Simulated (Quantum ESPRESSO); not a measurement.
# ZnSe (Stilleite): modes at Γ and the response to a field, part 2 of 2

Aim: the zone-centre modes of ZnSe (Stilleite).

Quantum ESPRESSO 7.5; DFT LDA, scalar-relativistic, plane waves, PseudoDojo norm-conserving pseudopotentials.

So far. Step 2 (A first look): A gap of 1.0 eV opens on this mesh, so the crystal is taken as an insulator; the start stands at -3.5 GPa. Step 4 (Self-consistent run for the response): The cell stands at -0.002 GPa, close enough for phonons. The relaxed cell has a = 5.567 Å (conventional setting).

## (5) Linear response at Γ

At q = 0 one unit cell holds all displacements; symmetry groups them into irreducible representations that are solved one by one. The response to a field gives ε∞ and the Born charges, which polar modes need.

The input, ph.in:

```
phonons
&INPUTPH
  prefix = 'x'
  outdir = './tmp'
  fildyn = 'g.dyn'
  tr2_ph = 1.0d-18
  epsil  = .true.
/
0.000000000000 0.000000000000 0.000000000000
```

Command:

```console
$ OMP_NUM_THREADS=1 mpirun -n 4 ph.x -nk 4 -in ph.in > ph.out
```

Log:

```text
[banners, grids, parts of the stress and lines that vanish by symmetry left out]
[banner, memory and clock lines left out]
Program PHONON v.7.5

     ./tmp/x.save/

     IMPORTANT: XC functional enforced from input :
     Exchange-correlation= PW
                           (   1   4   0   0   0   0   0)
     Any further DFT definition will be discarded
     Please, verify this is what you really want

     G-vector sticks info

     Reading collected, re-writing distributed wavefunctions in ./tmp/

     Number and degeneracy of irreps per q-point
       N         xq(1)         xq(2)         xq(3)   N irreps
       1   0.000000000   0.000000000   0.000000000       2
        3   3

     Calculation of q =    0.0000000   0.0000000   0.0000000

     phonons

     bravais-lattice index     =            2
     lattice parameter (alat)  =      10.5194  a.u.
     unit-cell volume          =     291.0136 (a.u.)^3
     number of atoms/cell      =            2
     number of atomic types    =            2
     kinetic-energy cut-off    =      95.0000  Ry
     charge density cut-off    =     380.0000  Ry
     convergence threshold     =      1.0E-18
     beta                      =       0.7000
     number of iterations used =            4
     Exchange-correlation= PW
                           (   1   4   0   0   0   0   0)

     celldm(1)=   10.51940  celldm(2)=    0.00000  celldm(3)=    0.00000
     celldm(4)=    0.00000  celldm(5)=    0.00000  celldm(6)=    0.00000

     crystal axes: (cart. coord. in units of alat)
               a(1) = ( -0.5000  0.0000  0.5000 )
               a(2) = (  0.0000  0.5000  0.5000 )
               a(3) = ( -0.5000  0.5000  0.0000 )

     reciprocal axes: (cart. coord. in units 2 pi/alat)
               b(1) = ( -1.0000 -1.0000  1.0000 )
               b(2) = (  1.0000  1.0000  1.0000 )
               b(3) = ( -1.0000  1.0000 -1.0000 )

     Atoms inside the unit cell:

     Cartesian axes

     site n.  atom      mass           positions (alat units)
        1  Zn     65.3800   tau(    1) = (    0.00000    0.00000    0.00000  )
        2  Se     78.9710   tau(    2) = (   -0.25000    0.25000    0.25000  )

     Computing dynamical matrix for
                    q = (   0.0000000   0.0000000   0.0000000 )

     25 Sym.Ops. (with q -> -q+G )

     G cutoff = 1065.1383  (  36325 G-vectors)     FFT grid: ( 48, 48, 48)
     number of k points=    29
                       cart. coord. in units 2pi/alat
        k(    1) = (   0.0000000   0.0000000   0.0000000), wk =   0.0039062
        k(    2) = (  -0.1250000   0.1250000  -0.1250000), wk =   0.0312500
        k(    3) = (  -0.2500000   0.2500000  -0.2500000), wk =   0.0312500
        [... further k-points left out ...]

     PseudoPot. # 1 for Zn read from file:
     ./pseudo/Zn.upf
     Pseudo is Norm-conserving + core correction, Zval = 20.0
     Using radial grid of 1296 points,  6 beta functions with:
                l(1) =   0
                l(2) =   0
                l(3) =   1
                l(4) =   1
                l(5) =   2
                l(6) =   2

     PseudoPot. # 2 for Se read from file:
     ./pseudo/Se.upf
     Pseudo is Norm-conserving + core correction, Zval = 16.0
     Using radial grid of 1198 points,  6 beta functions with:
                l(1) =   0
                l(2) =   0
                l(3) =   1
                l(4) =   1
                l(5) =   2
                l(6) =   2

     Mode symmetry, T_d (-43m)  point group:

     Electric field:
     Dielectric constant
     Born effective charges as d Force / d E

     Atomic displacements:
     There are    2 irreducible representations

     Representation     1      3 modes -  To be done

     Representation     2      3 modes -  To be done

     Alpha used in Ewald sum =   2.8000

     Electric Fields Calculation

      iter #   1   av.it.:   7.9
      thresh= 1.000E-02 alpha_mix =  0.700 |ddv_scf|^2 =  5.516E-08

      iter #   2   av.it.:  16.8
      thresh= 2.349E-05 alpha_mix =  0.700 |ddv_scf|^2 =  4.381E-09

      iter #   3   av.it.:  16.6
      thresh= 6.619E-06 alpha_mix =  0.700 |ddv_scf|^2 =  1.556E-10

      iter #   4   av.it.:  16.7
      thresh= 1.247E-06 alpha_mix =  0.700 |ddv_scf|^2 =  2.212E-12

      iter #   5   av.it.:  16.4
      thresh= 1.487E-07 alpha_mix =  0.700 |ddv_scf|^2 =  7.829E-14

      iter #   6   av.it.:  16.9
      thresh= 2.798E-08 alpha_mix =  0.700 |ddv_scf|^2 =  2.903E-16

      iter #   7   av.it.:  17.2
      thresh= 1.704E-09 alpha_mix =  0.700 |ddv_scf|^2 =  7.823E-18

      iter #   8   av.it.:  17.6
      thresh= 2.797E-10 alpha_mix =  0.700 |ddv_scf|^2 =  2.379E-20

     End of electric fields calculation

          Dielectric constant in cartesian axis

          (       8.348481907       0.000000000       0.000000000 )
          (       0.000000000       8.348481907       0.000000000 )
          (       0.000000000       0.000000000       8.348481907 )

          Effective charges (d Force / dE) in cartesian axis without acoustic sum rule applied (asr)

           atom    1  Zn    Mean Z*:        1.97900
      Ex  (        1.97900        0.00000       -0.00000 )
      Ey  (        0.00000        1.97900        0.00000 )
      Ez  (       -0.00000        0.00000        1.97900 )
           atom    2  Se    Mean Z*:       -2.03014
      Ex  (       -2.03014        0.00000       -0.00000 )
      Ey  (        0.00000       -2.03014       -0.00000 )
      Ez  (       -0.00000       -0.00000       -2.03014 )

          Effective charges Sum: Mean:       -0.05114
             -0.05114        0.00000       -0.00000
              0.00000       -0.05114       -0.00000
             -0.00000        0.00000       -0.05114

          Effective charges (d Force / dE) in cartesian axis with asr applied:
           atom    1  Zn    Mean Z*:        2.00457
      E*x (        2.00457        0.00000       -0.00000 )
      E*y (        0.00000        2.00457        0.00000 )
      E*z (       -0.00000        0.00000        2.00457 )
           atom    2  Se    Mean Z*:       -2.00457
      E*x (       -2.00457        0.00000        0.00000 )
      E*y (       -0.00000       -2.00457       -0.00000 )
      E*z (        0.00000       -0.00000       -2.00457 )

     Representation #   1 modes #   1   2   3

     Self-consistent Calculation

      iter #   1   av.it.:  10.2
      thresh= 1.000E-02 alpha_mix =  0.700 |ddv_scf|^2 =  4.040E-06

      iter #   2   av.it.:  16.8
      thresh= 2.010E-04 alpha_mix =  0.700 |ddv_scf|^2 =  9.569E-07

      iter #   3   av.it.:  16.4
      thresh= 9.782E-05 alpha_mix =  0.700 |ddv_scf|^2 =  5.877E-10

      iter #   4   av.it.:  16.6
      thresh= 2.424E-06 alpha_mix =  0.700 |ddv_scf|^2 =  8.658E-12

      iter #   5   av.it.:  16.9
      thresh= 2.942E-07 alpha_mix =  0.700 |ddv_scf|^2 =  2.570E-13

      iter #   6   av.it.:  16.9
      thresh= 5.070E-08 alpha_mix =  0.700 |ddv_scf|^2 =  2.955E-15

[...]
End of self-consistent calculation

     Convergence has been achieved

     Representation #   2 modes #   4   5   6

     Self-consistent Calculation

[...]
iter #   3   av.it.:  16.9
      thresh= 8.364E-05 alpha_mix =  0.700 |ddv_scf|^2 =  2.308E-09

      iter #   4   av.it.:  17.5
      thresh= 4.805E-06 alpha_mix =  0.700 |ddv_scf|^2 =  2.993E-10

      iter #   5   av.it.:  17.2
      thresh= 1.730E-06 alpha_mix =  0.700 |ddv_scf|^2 =  1.352E-12

      iter #   6   av.it.:  17.6
      thresh= 1.163E-07 alpha_mix =  0.700 |ddv_scf|^2 =  6.174E-15

      iter #   7   av.it.:  17.4
      thresh= 7.857E-09 alpha_mix =  0.700 |ddv_scf|^2 =  1.868E-16

      iter #   8   av.it.:  17.8
      thresh= 1.367E-09 alpha_mix =  0.700 |ddv_scf|^2 =  1.756E-18

      iter #   9   av.it.:  17.8
      thresh= 1.325E-10 alpha_mix =  0.700 |ddv_scf|^2 =  5.443E-20

     End of self-consistent calculation

     Convergence has been achieved

     Number of q in the star =    1
     List of q in the star:
          1   0.000000000   0.000000000   0.000000000

          Dielectric constant in cartesian axis

          (       8.348481907       0.000000000       0.000000000 )
          (       0.000000000       8.348481907       0.000000000 )
          (       0.000000000       0.000000000       8.348481907 )

          Effective charges (d Force / dE) in cartesian axis without acoustic sum rule applied (asr)

           atom    1  Zn    Mean Z*:        1.97900
      Ex  (        1.97900        0.00000       -0.00000 )
      Ey  (        0.00000        1.97900        0.00000 )
      Ez  (       -0.00000        0.00000        1.97900 )
           atom    2  Se    Mean Z*:       -2.03014
      Ex  (       -2.03014        0.00000       -0.00000 )
      Ey  (        0.00000       -2.03014       -0.00000 )
      Ez  (       -0.00000       -0.00000       -2.03014 )

          Effective charges Sum: Mean:       -0.05114
             -0.05114        0.00000       -0.00000
              0.00000       -0.05114       -0.00000
             -0.00000        0.00000       -0.05114

          Effective charges (d Force / dE) in cartesian axis with asr applied:
           atom    1  Zn    Mean Z*:        2.00457
      E*x (        2.00457        0.00000       -0.00000 )
      E*y (        0.00000        2.00457        0.00000 )
      E*z (       -0.00000        0.00000        2.00457 )
           atom    2  Se    Mean Z*:       -2.00457
      E*x (       -2.00457        0.00000        0.00000 )
      E*y (       -0.00000       -2.00457       -0.00000 )
      E*z (        0.00000       -0.00000       -2.00457 )

     Diagonalizing the dynamical matrix

     q = (    0.000000000   0.000000000   0.000000000 )

 **************************************************************************
     freq (    1) =      -0.048099 [THz] =      -1.604415 [cm-1]
     freq (    2) =      -0.048099 [THz] =      -1.604415 [cm-1]
     freq (    3) =      -0.048099 [THz] =      -1.604415 [cm-1]
     freq (    4) =       6.573812 [THz] =     219.278753 [cm-1]
     freq (    5) =       6.573812 [THz] =     219.278753 [cm-1]
     freq (    6) =       6.573812 [THz] =     219.278753 [cm-1]
 **************************************************************************

     Mode symmetry, T_d (-43m)  point group:

     freq (   1-   3) =         -1.6  [cm-1]   --> T_2  G_15 P_4   I+R
     freq (   4-   6) =        219.3  [cm-1]   --> T_2  G_15 P_4   I+R
```

Wall time 7.5 min (4 MPI ranks of Arm Neoverse V2, shared host).

Read from the output:

```yaml
miss_of_the_charge_sum_rule: 0.05114 e
largest_acoustic_frequency_at_the_zone_centre_before_the_sum_rule: -1.6 cm⁻¹
highest_optical_zone_centre_mode_no_lo_to_term: 219.3 cm⁻¹
lowest_optical_zone_centre_mode: 219.3 cm⁻¹
mean_high_frequency_dielectric_constant: 8.348
largest_born_charge_in_size_third_of_the_trace: 2.030 e
```

Born charge (rows field, columns displacement), before the sum rule (e), principal values of the symmetric part by kind of site:

```
atom  atoms with these values    low  middle   high   mean
 Zn1                        1   1.98    1.98   1.98   1.98
 Se2                        1  -2.03   -2.03  -2.03  -2.03
```

In full for Se2:

```
-2.03  0.00  0.00
 0.00 -2.03  0.00
 0.00  0.00 -2.03
```

High-frequency dielectric tensor:

```
8.35 0.00 0.00
0.00 8.35 0.00
0.00 0.00 8.35
```

The acoustic modes at Γ come out as far as 1.6 cm⁻¹ from zero, where they should vanish, a small numerical error; the Born charges miss their sum rule by 0.051 e, too much: mesh or cutoff is short for the field response.

## (6) Modes with the sum rule

A rigid shift of the crystal must cost nothing, but grids and finite bases break this; the acoustic sum rule is imposed before the matrix is diagonalised again. With Born charges the intensities follow, and the static dielectric tensor.

The input, dynmat.in:

```
&INPUT
  fildyn = 'g.dyn'
  asr    = 'simple'
  fileig = 'dynmat.eig'
  lperm  = .true.
/
```

Command:

```console
$ dynmat.x -in dynmat.in > dynmat.out
```

Log:

```text
[banner, memory and clock lines left out]
Program DYNMAT v.7.5

     Reading Dynamical Matrix from file g.dyn
     ...Force constants read
     ...epsilon and Z* read
     A direction for q was not specified:TO-LO splitting will be absent

     Polarizability (A^3 units)
     multiply by 0.289898 for Clausius-Mossotti correction
        25.217638    0.000000    0.000000
         0.000000   25.217638    0.000000
         0.000000    0.000000   25.217638

     IR activities are in (D/A)^2/amu units

# mode   [cm-1]    [THz]      IR
    1      0.00    0.0000    0.0000
    2      0.00    0.0000    0.0000
    3      0.00    0.0000    0.0000
    4    219.28    6.5739    2.5919
    5    219.28    6.5739    2.5919
    6    219.28    6.5739    2.5919

Electronic dielectric permittivity tensor (relative, adimensional)
         8.348482    0.000000    0.000000
         0.000000    8.348482    0.000000
         0.000000    0.000000    8.348482

 ... with zone-center polar mode contributions
        11.014419    0.000000    0.000000
         0.000000   11.014419    0.000000
         0.000000    0.000000   11.014419
```

Run time: 0.47 s. Hardware: 1 thread.

Read from the output:

* mean static dielectric constant: 11.01

Unit eigenvectors of the mass-weighted matrix after the sum rule; no LO-TO term. Modes at Γ, with each element's share of the kinetic energy:

```
mode  frequency (cm⁻¹)  symmetry  Zn %  Se %
   1               0.0  acoustic    45    55
   2               0.0  acoustic    45    55
   3               0.0  acoustic    45    55
   4             219.3        T2    55    45
   5             219.3        T2    55    45
   6             219.3        T2    55    45
```

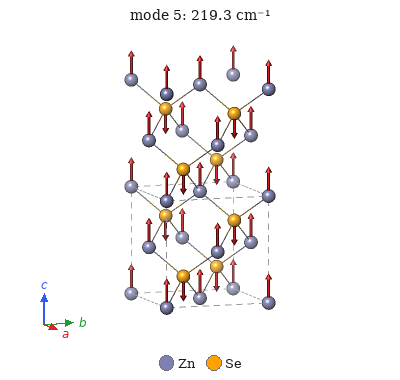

Displacement patterns of mode 5 at Γ; arrows are exaggerated. Bonds to atoms that aren't drawn are left out. 1×1×2 conventional cells are drawn. Some periodic images of atoms are drawn too.

Degenerate modes summed, no LO-TO term. Lines of the infrared spectrum (strongest = 100):

```csv
position (cm⁻¹),lines merged,label,"IR intensity, relative"
219,3,T2,100
```

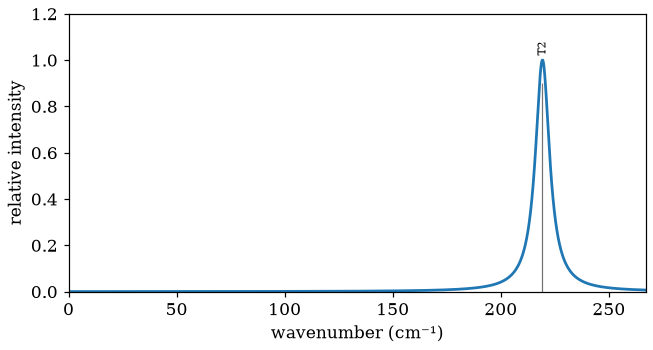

The infrared spectrum, broadened with Lorentzians of width 8 cm⁻¹; bars mark the lines.

Static dielectric tensor (ions relaxed, fixed cell):

```
11.01  0.00  0.00
 0.00 11.01  0.00
 0.00  0.00 11.01
```

The rule moves no optical mode by more than 0.1 cm⁻¹.

## (7) The LO-TO splitting (1 0 0)

A longitudinal polar mode sets up a macroscopic field that stiffens it; the term hangs on the direction from which q goes to zero.

The input, dynmat.in:

```
&INPUT
  fildyn = 'g.dyn'
  asr    = 'simple'
  fileig = 'dynmat.eig'
  q(1)   = 1.0
  q(2)   = 0.0
  q(3)   = 0.0
/
```

Command:

```console
$ dynmat.x -in dynmat.in > dynmat.out
```

Log:

```text
[banner, memory and clock lines left out]
Program DYNMAT v.7.5

     Reading Dynamical Matrix from file g.dyn
     ...Force constants read
     ...epsilon and Z* read

     Polarizability (A^3 units)
     multiply by 0.289898 for Clausius-Mossotti correction
        25.217638    0.000000    0.000000
         0.000000   25.217638    0.000000
         0.000000    0.000000   25.217638

     IR activities are in (D/A)^2/amu units

# mode   [cm-1]    [THz]      IR
    1      0.00    0.0000    0.0000
    2      0.00    0.0000    0.0000
    3      0.00    0.0000    0.0000
    4    219.28    6.5739    2.5919
    5    219.28    6.5739    2.5919
    6    251.87    7.5509    2.5919
```

Run time: 0.47 s. Hardware: 1 thread.

This step gave:

```
highest mode moved by the LO-TO term : 251.9 cm⁻¹
```

Zone-centre frequencies as printed; negative means imaginary. Modes:

```
mode  frequency (cm⁻¹)
   1                 0
   2                 0
   3                 0
   4             219.3
   5             219.3
   6             251.9
```

The field moves one mode, from 219 to 252 cm⁻¹; the others stay.

## (8) Outcome

```yaml
space_group_after_relaxation: F-43m
volume_per_atom: 21.6 Å³
gap_on_the_k_mesh: 1.25 eV
highest_optical_zone_centre_mode_no_lo_to_term: 219.3 cm⁻¹
highest_mode_moved_by_the_lo_to_term_probably_not_converged_in_the_k_mesh: 251.9 cm⁻¹
mean_high_frequency_dielectric_constant_probably_not_converged_in_the_k_mesh: 8.35
largest_born_charge_in_size_third_of_the_trace_probably_not_converged_in_the_k_mesh: 2.03 e
mean_static_dielectric_constant_probably_not_converged_in_the_k_mesh: 11.0
imaginary_optical_modes_at_the_zone_centre_no_q_mesh_in_this_session: none
```

At the LDA level the optical modes of ZnSe (Stilleite) at the zone centre (no LO-TO term) lie at 219 cm⁻¹. Along the directions run, the highest mode that the macroscopic field moves lies at 252 cm⁻¹. Lattice motion raises the mean dielectric constant from 8.348 to 11.01. The Born charges miss their sum rule by 0.051 e, a sign that the k mesh or the cutoff is short for the field response. ε∞, the Born charges and what follows from them are probably not converged in the k mesh. The Lyddane-Sachs-Teller relation holds: (ωLO/ωTO)² is 1.32 and ε₀/ε∞ is 1.32. These are harmonic frequencies at zero temperature: anharmonic shifts and linewidths and thermal expansion are left out.

Calculation against experiment:

```
             quantity  measured  LDA PseudoDojo norm-conserving, Quantum ESPRESSO
Raman mode, TO (cm⁻¹)       207                                      219 (+5.9 %)
```

Measured values from arxiv:2008.07187 (2020).

How well it matches: The Raman mode is off by +5.9 %: fair agreement. The grades are ours: good and fair within 3 and 7 % for the Raman mode. For Raman mode the calculation has a static lattice, without zero-point motion or thermal expansion. Limits of convergence are named above.

[Host names and launcher messages were left out of these logs when they were recorded.]

[Logs are printed without paths, hosts, clocks, repeated set-up lines and the standing remarks that a program may print on its own settings, such as how far it seeks lower states.]

[Hosts, paths, dates, database ids (printed as entryN), source tags and the programs' standing remarks are cut or masked in the printed files.]
